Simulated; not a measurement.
# How the atoms of SiS₂ vibrate

SiS₂, tetragonal, space group I4̄2d (No. 122), a = 5.291 Å and c = 8.697 Å. Drawn are three of the zone-centre modes. The arrows give direction and relative size of each atom's displacement. Modes computed with PBEsol+D3(BJ) by linear response (a plane-wave cutoff of 420 eV and 8 × 8 × 8 k-points), at the computed lattice constants.

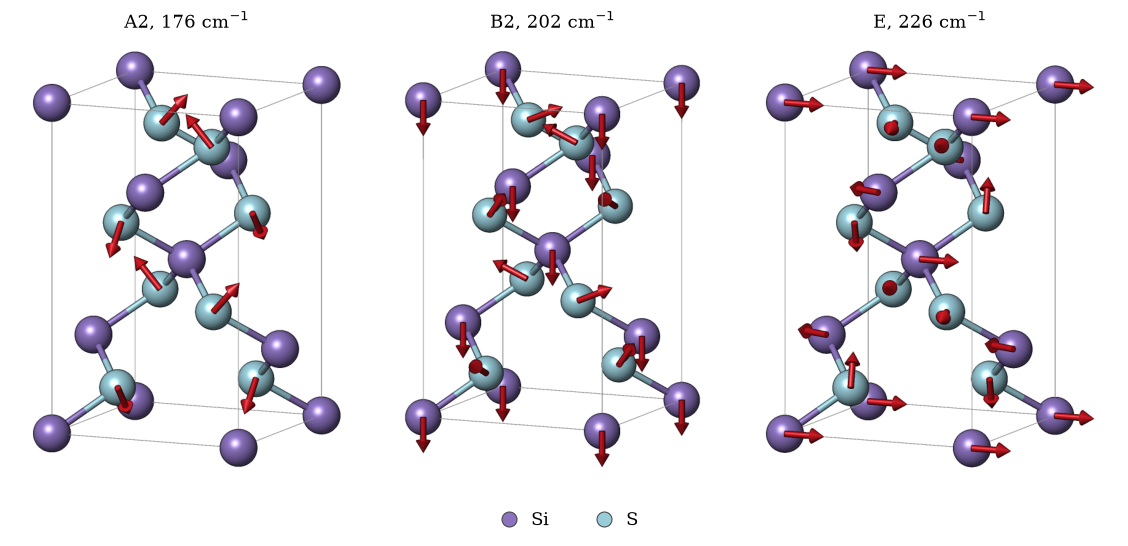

- The A2 mode at 176 cm⁻¹: only S atoms move.
- The B2 mode at 202 cm⁻¹: S has 74 % of the kinetic energy. It is active in infrared absorption and Raman scattering.
- The E mode at 226 cm⁻¹ is twofold, so the motion can also point elsewhere; in it S has 58 % of the kinetic energy. It is active in infrared absorption and Raman scattering.
- The electric field that a polar vibration sets up near the zone centre splits off a longitudinal mode at a higher frequency, which isn't drawn here.

Cost of the run (DFPT phonons and Raman tensors, PBEsol+D3(BJ), SiS2, 6 atoms, k-mesh 8×8×8, cutoff 420 eV): 20 min of wall time on 4 threads of Arm Neoverse N1, shared host.
